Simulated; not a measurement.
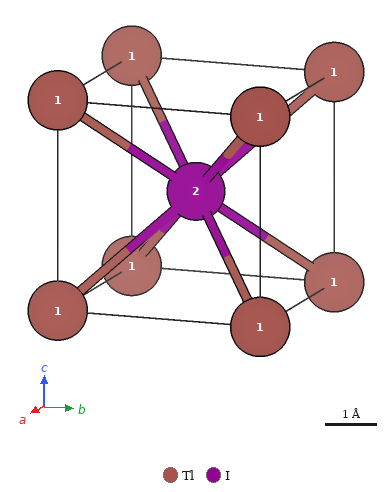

*The structure (ball-and-stick view of the cell of the calculation, seen slightly off an axis; atoms are numbered from 1 in the order of the input).*

Single-point calculation of TlI

- system: TlI (Pm-3m, 2 atoms in the cell)
- method: DFT, r2SCAN, PAW with the program's default frozen-core files, scalar-relativistic; levels and slopes about the band extrema at the converged density, no spin polarisation

The structure derives from an entry of the Crystallography Open Database. Figures and captions count atoms from 1; the log counts them from 0 in places.

## The input
```yaml
crystal:
  lattice:
    - [4.24328822549, 0.0, 0.0]
    - [0.0, 4.24328822549, 0.0]
    - [0.0, 0.0, 4.24328822549]
  atoms:
    - { symbol: Tl, position: [0.0, 0.0, 0.0] }
    - { symbol: I, position: [0.5, 0.5, 0.5] }
kpoints:
  mp_grid: { grid: [6, 6, 6] }
scf:
  occupations: { method: fixed }
hamiltonian:
  xc: r2scan
  pseudopotentials: { kind: paw }
output:
  eigenstates:
    kpoints:
      - [-0.5, -0.5, -0.5]
      - [-0.496623299, -0.5, -0.5]
      - [-0.493246597, -0.5, -0.5]
      - [-0.486493194, -0.5, -0.5]
      - [-0.5, -0.496623299, -0.5]
      - [-0.5, -0.493246597, -0.5]
      - [-0.5, -0.486493194, -0.5]
      - [-0.5, -0.5, -0.496623299]
      - [-0.5, -0.5, -0.493246597]
      - [-0.5, -0.5, -0.486493194]
      - [-0.497612311, -0.497612311, -0.5]
      - [-0.495224623, -0.495224623, -0.5]
      - [-0.490449246, -0.490449246, -0.5]
      - [-0.49805046, -0.49805046, -0.49805046]
      - [-0.496100921, -0.496100921, -0.496100921]
      - [-0.492201842, -0.492201842, -0.492201842]
      - [-0.498621467, -0.498621467, -0.502757065]
      - [-0.497242935, -0.497242935, -0.50551413]
      - [-0.49448587, -0.49448587, -0.511028261]
      - [0.0, 0.0, -0.5]
      - [0.003376701, 0.0, -0.5]
      - [0.006753403, 0.0, -0.5]
      - [0.013506806, 0.0, -0.5]
      - [0.0, 0.003376701, -0.5]
      - [0.0, 0.006753403, -0.5]
      - [0.0, 0.013506806, -0.5]
      - [0.0, 0.0, -0.496623299]
      - [0.0, 0.0, -0.493246597]
      - [0.0, 0.0, -0.486493194]
      - [0.002387689, 0.002387689, -0.5]
      - [0.004775377, 0.004775377, -0.5]
      - [0.009550754, 0.009550754, -0.5]
      - [0.002387689, 0.0, -0.497612311]
      - [0.004775377, 0.0, -0.495224623]
      - [0.009550754, 0.0, -0.490449246]
      - [0.00194954, 0.00194954, -0.49805046]
      - [0.003899079, 0.003899079, -0.496100921]
      - [0.007798158, 0.007798158, -0.492201842]
      - [0.001378533, 0.001378533, -0.502757065]
      - [0.002757065, 0.002757065, -0.50551413]
      - [0.00551413, 0.00551413, -0.511028261]
      - [0.170961735, 0.170961725, 0.170961728]
      - [0.174338436, 0.170961725, 0.170961728]
      - [0.177715138, 0.170961725, 0.170961728]
      - [0.184468541, 0.170961725, 0.170961728]
      - [0.167585033, 0.170961725, 0.170961728]
      - [0.164208332, 0.170961725, 0.170961728]
      - [0.157454929, 0.170961725, 0.170961728]
      - [0.170961735, 0.174338427, 0.170961728]
      - [0.170961735, 0.177715128, 0.170961728]
      - [0.170961735, 0.184468531, 0.170961728]
      - [0.170961735, 0.167585024, 0.170961728]
      - [0.170961735, 0.164208322, 0.170961728]
      - [0.170961735, 0.157454919, 0.170961728]
      - [0.170961735, 0.170961725, 0.17433843]
      - [0.170961735, 0.170961725, 0.177715131]
      - [0.170961735, 0.170961725, 0.184468534]
      - [0.170961735, 0.170961725, 0.167585027]
      - [0.170961735, 0.170961725, 0.164208325]
      - [0.170961735, 0.170961725, 0.157454922]
      - [0.173349423, 0.173349414, 0.170961728]
      - [0.175737112, 0.175737102, 0.170961728]
      - [0.180512489, 0.180512479, 0.170961728]
      - [0.168574046, 0.168574037, 0.170961728]
      - [0.166186358, 0.166186348, 0.170961728]
      - [0.161410981, 0.161410971, 0.170961728]
      - [0.173349423, 0.168574037, 0.170961728]
      - [0.175737112, 0.166186348, 0.170961728]
      - [0.180512489, 0.161410971, 0.170961728]
      - [0.172911274, 0.172911265, 0.172911268]
      - [0.174860814, 0.174860804, 0.174860807]
      - [0.178759893, 0.178759883, 0.178759886]
      - [0.169012195, 0.169012186, 0.169012189]
      - [0.167062656, 0.167062646, 0.167062649]
      - [0.163163577, 0.163163567, 0.16316357]
      - [0.172340267, 0.172340258, 0.168204663]
      - [0.1737188, 0.17371879, 0.165447598]
      - [0.176475865, 0.176475856, 0.159933467]
      - [0.169583202, 0.169583193, 0.173718793]
      - [0.16820467, 0.16820466, 0.176475859]
      - [0.165447604, 0.165447595, 0.181989989]
      - [0.0, 0.0, -0.5]
      - [0.003376701, 0.0, -0.5]
      - [0.006753403, 0.0, -0.5]
      - [0.013506806, 0.0, -0.5]
      - [0.0, 0.003376701, -0.5]
      - [0.0, 0.006753403, -0.5]
      - [0.0, 0.013506806, -0.5]
      - [0.0, 0.0, -0.496623299]
      - [0.0, 0.0, -0.493246597]
      - [0.0, 0.0, -0.486493194]
      - [0.002387689, 0.002387689, -0.5]
      - [0.004775377, 0.004775377, -0.5]
      - [0.009550754, 0.009550754, -0.5]
      - [0.002387689, 0.0, -0.497612311]
      - [0.004775377, 0.0, -0.495224623]
      - [0.009550754, 0.0, -0.490449246]
      - [0.00194954, 0.00194954, -0.49805046]
      - [0.003899079, 0.003899079, -0.496100921]
      - [0.007798158, 0.007798158, -0.492201842]
      - [0.001378533, 0.001378533, -0.502757065]
      - [0.002757065, 0.002757065, -0.50551413]
      - [0.00551413, 0.00551413, -0.511028261]
    de_dk: true
    e_range: [-3, 5.109425796768]
checkpoint:
  read: ck
```

Hardware: 1 thread of Arm Neoverse V1, 24 GiB of memory available, shared host.

Command:
```bash
dft run input.yaml --threads 1 --pin off --max-ram 3072MiB --backend cpu --events-out ev --progress --plain --runs-dir out
```

## The program's output
```
Engine: dft, aarch64-unknown-linux-gnu
Pseudopotentials: kind: paw
Pseudopotential: Tl, paw, valence charge 13, recommended cutoff 500 eV (meta_gga), Tl.paw
Pseudopotential: I, paw, valence charge 17, recommended cutoff 500 eV (meta_gga), I.paw
Functional definition: r2SCAN
  parameter k0 = 0.174
  parameter k1 = 0.065
  parameter a1 = 4.9479
  exchange = r2scan_x(k0 = k0, k1 = k1, a1 = a1)
  correlation = r2scan_c
Crystal: 2 atoms, lattice volume = 76.403 Å³
Basis set: ecut = 500 eV, 1935 PW (Γ), exchange–correlation on 128×128×128 points (64 copies of the dense FFT grid, shifted against one another)
Bands: 19, of which v1, the nominal top of the filled ones, is band 15 counted from 1 (14 counted from 0)
Symmetry: 48 space group operations
Space group: Pm-3m (ITA 221), of the structure as read, at distance tolerance 4.2e-5 Å
k-points: 20 of 216
Non-local potential: Tl, projectors of the file, l = 0: 2, l = 1: 2, l = 2: 2, l = 3: 1
Non-local potential: I, projectors of the file, l = 0: 2, l = 1: 2, l = 2: 2, l = 3: 2
PAW form: soft (Blöchl's): semilocal exchange-correlation on the pseudo side does not see the compensation charge
PAW frozen core: Tl, regenerated for the run's functional (the file was generated under x = pbe(κ = 0.804, μ = 0.2195149727645171), c = pbe(β = 0.06672455060314922))
PAW frozen core: I, regenerated for the run's functional (the file was generated under x = pbe(κ = 0.804, μ = 0.2195149727645171), c = pbe(β = 0.06672455060314922))
PAW one-centre angular grid: Tl, 590 points (default); XC on 160 Gauss nodes
PAW one-centre angular grid: I, 590 points (default); XC on 160 Gauss nodes
Initial density: read from a saved state, or passed on in memory by an earlier SCF of this step, an earlier step, the calling program or the single point that the run made first
Stability of the state it starts from, as read at its close in the unpolarized treatment: not read negative (Ritz values of 1 − χ₀K, real part plus size of imaginary part, from 0.92 to 0.96, by its mixing steps under the symmetry group of the SCF that read it)
Initial wavefunctions: pseudopotential atomic-orbital guess
Functional: x = r2scan, c = r2scan; τ floored in thin density (d = 2e-4 eV/Å³)
iter 1 solved again at ethr=5.40e-8 eV; its pass at ethr=3.10e-3 eV (dr2=1.62e-5 eV) is discarded
SCF iter   1: F=—  HF=-18988.079819 eV  |F-HF|=—  |Δ(HF+E_count)|=         —  Δρ=3.71e-7  dr2=3.52e-11  dr2_τ=2.55e-11  ethr=5.40e-8  ⟨swp⟩=3.5  Hψ=2735  notcnv=0  defer=37
eigensolver tolerance schedule: the retry pair's looser diagonalisation over-reported the residual by 459633.24 of it (diagonalisation noise at an unbounded share of the residual, at the tolerance the schedule requests for it); recorded, not acted on — ethr = c·dr2/N_el stays at c = 1.0e-1
preconditioner: auto → Resta (q_TF=auto, 2.335 Å⁻¹)  ε∞=3.2  [insulator: Δε(μ)=2.070 eV  Ē_g=12.852 eV  n_scr=18 (ndim 8)  ℏωp=19.0 eV  f_vac=0.000  ε∞_Penn≈3.2]
SCF iter   2: F=—  HF=-18988.079816 eV  |F-HF|=—  |Δ(HF+E_count)|=   3.22e-6  Δρ=2.29e-7  dr2=1.78e-11  dr2_τ=2.94e-11  ethr=1.00e-12  ⟨swp⟩=3.4  Hψ=977  notcnv=0  defer=36
SCF iter   3: F=-18988.079816 eV  HF=-18988.079816 eV  |F-HF|=2.55e-11  |Δ(HF+E_count)|=  3.64e-12  Δρ=1.46e-7  dr2=6.59e-12  dr2_τ=4.22e-12  ethr=1.00e-12  ⟨swp⟩=7.2  Hψ=1670  notcnv=0
SCF 1 converged in 3 iterations: F = -18988.079816 eV  dr2 = 6.59e-12
  greatest PAW one-centre occupation: 0.999 electrons in one spin orbital (limit 2), on the I atom at site 1 (counted from 0), in its partial waves of l = 2
NSCF: frozen V_eff on 103 k-points
SCF converged after 3 iterations
Free energy (F): -18988.079816 eV
Harris-Foulkes:  -18988.079816 eV  (|F-HF|=2.55e-11)
Internal energy: -18988.079816 eV  (E = F + TS)
E sigma→0 (E₀):  -18988.079816 eV
Fermi energy:    5.536712 eV
--- Per-component energies (eV) ---
  E_band       = -424.153243
  E_kinetic    = 520.507119
  E_local      = -2933.079367  (includes V_loc(G=0)·N_el)
  E_nonlocal   = 227.465984
  E_hartree    = 1370.281867
  E_xc         = -340.026634
  E_vxc        = -296.664843  (∫ρ·V_xc dr)
  E_paw        = -15028.013248  (= ΣΔE_a)
  E_vpaw       = -703.202908  (= ΣTr[D̂ρ^β])
  E_aug_tail   = -0.000004  (compensation charges beyond the density's cutoff)
  E_vtau       = 20.257179  (kinetic-family band-sum trace: ∫τ·v_τ [+ j·A + Jᵃ·Aᵃ] dr)
  E_ewald      = -2806.328344
  E_core_change = 1.112814  (= ΣΔE_core)
  E_smearing   = -0.000000  (= −TS)
  E_closure    = -0.000000  (closes the sum)
  Σ components = -18988.079816   (vs F -18988.079816, Δ=0.00e0)
--- Band table (eV; the first three rows and the last of 20) ---
  k-point 0: bands = ["-38.9288", "-38.9288", "-38.9288", "-38.9278", "-38.9278", "-6.4278", "-5.1397", "-5.1397", "-5.0381", "-5.0381", "-5.0381", "1.1372", "4.6097", "4.6097", "4.6097", "11.8766", "11.8766", "12.3665", "12.3665"]
  k-point 1: bands = ["-38.9288", "-38.9288", "-38.9287", "-38.9278", "-38.9276", "-6.3498", "-5.1385", "-5.1205", "-5.0467", "-5.0467", "-5.0374", "0.8609", "4.6893", "4.7346", "4.7346", "10.6748", "11.9236", "11.9236", "12.0433"]
  k-point 2: bands = ["-38.9289", "-38.9289", "-38.9287", "-38.9278", "-38.9273", "-6.1811", "-5.1359", "-5.0827", "-5.0636", "-5.0636", "-5.0360", "0.3087", "5.0137", "5.0137", "5.0681", "8.8389", "11.0814", "11.0814", "12.4942"]
  k-point 19: bands = ["-38.9290", "-38.9290", "-38.9290", "-38.9268", "-38.9268", "-5.6603", "-5.1118", "-5.1118", "-5.1118", "-5.0102", "-5.0102", "2.0965", "3.8181", "3.8181", "3.8181", "7.6064", "7.6064", "7.6064", "18.9963"]
```

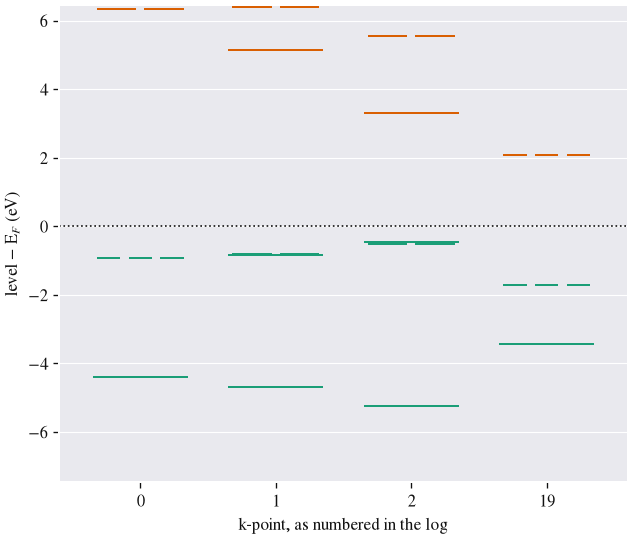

*Kohn–Sham levels near the Fermi level (dotted) at the few k-points that the log prints; levels within 0.02 eV of each other stand side by side.*

Among these points the highest filled and lowest empty levels are 2.54 eV apart; the gap on the full mesh, 2.07 eV, has an edge at a point that isn't printed.

## Results in brief

- outcome: converged
- space group (tolerance 0.01 Å): Pm-3m (221)
- electrons treated: 30
- free energy: −18988.0798 eV
- Fermi energy: 5.537 eV
- gap on the k-point mesh: 2.07 eV
- wall time: 12 s
- peak memory: 0.43 GiB

## Notes

Spin–orbit coupling is left out, which matters for Tl.
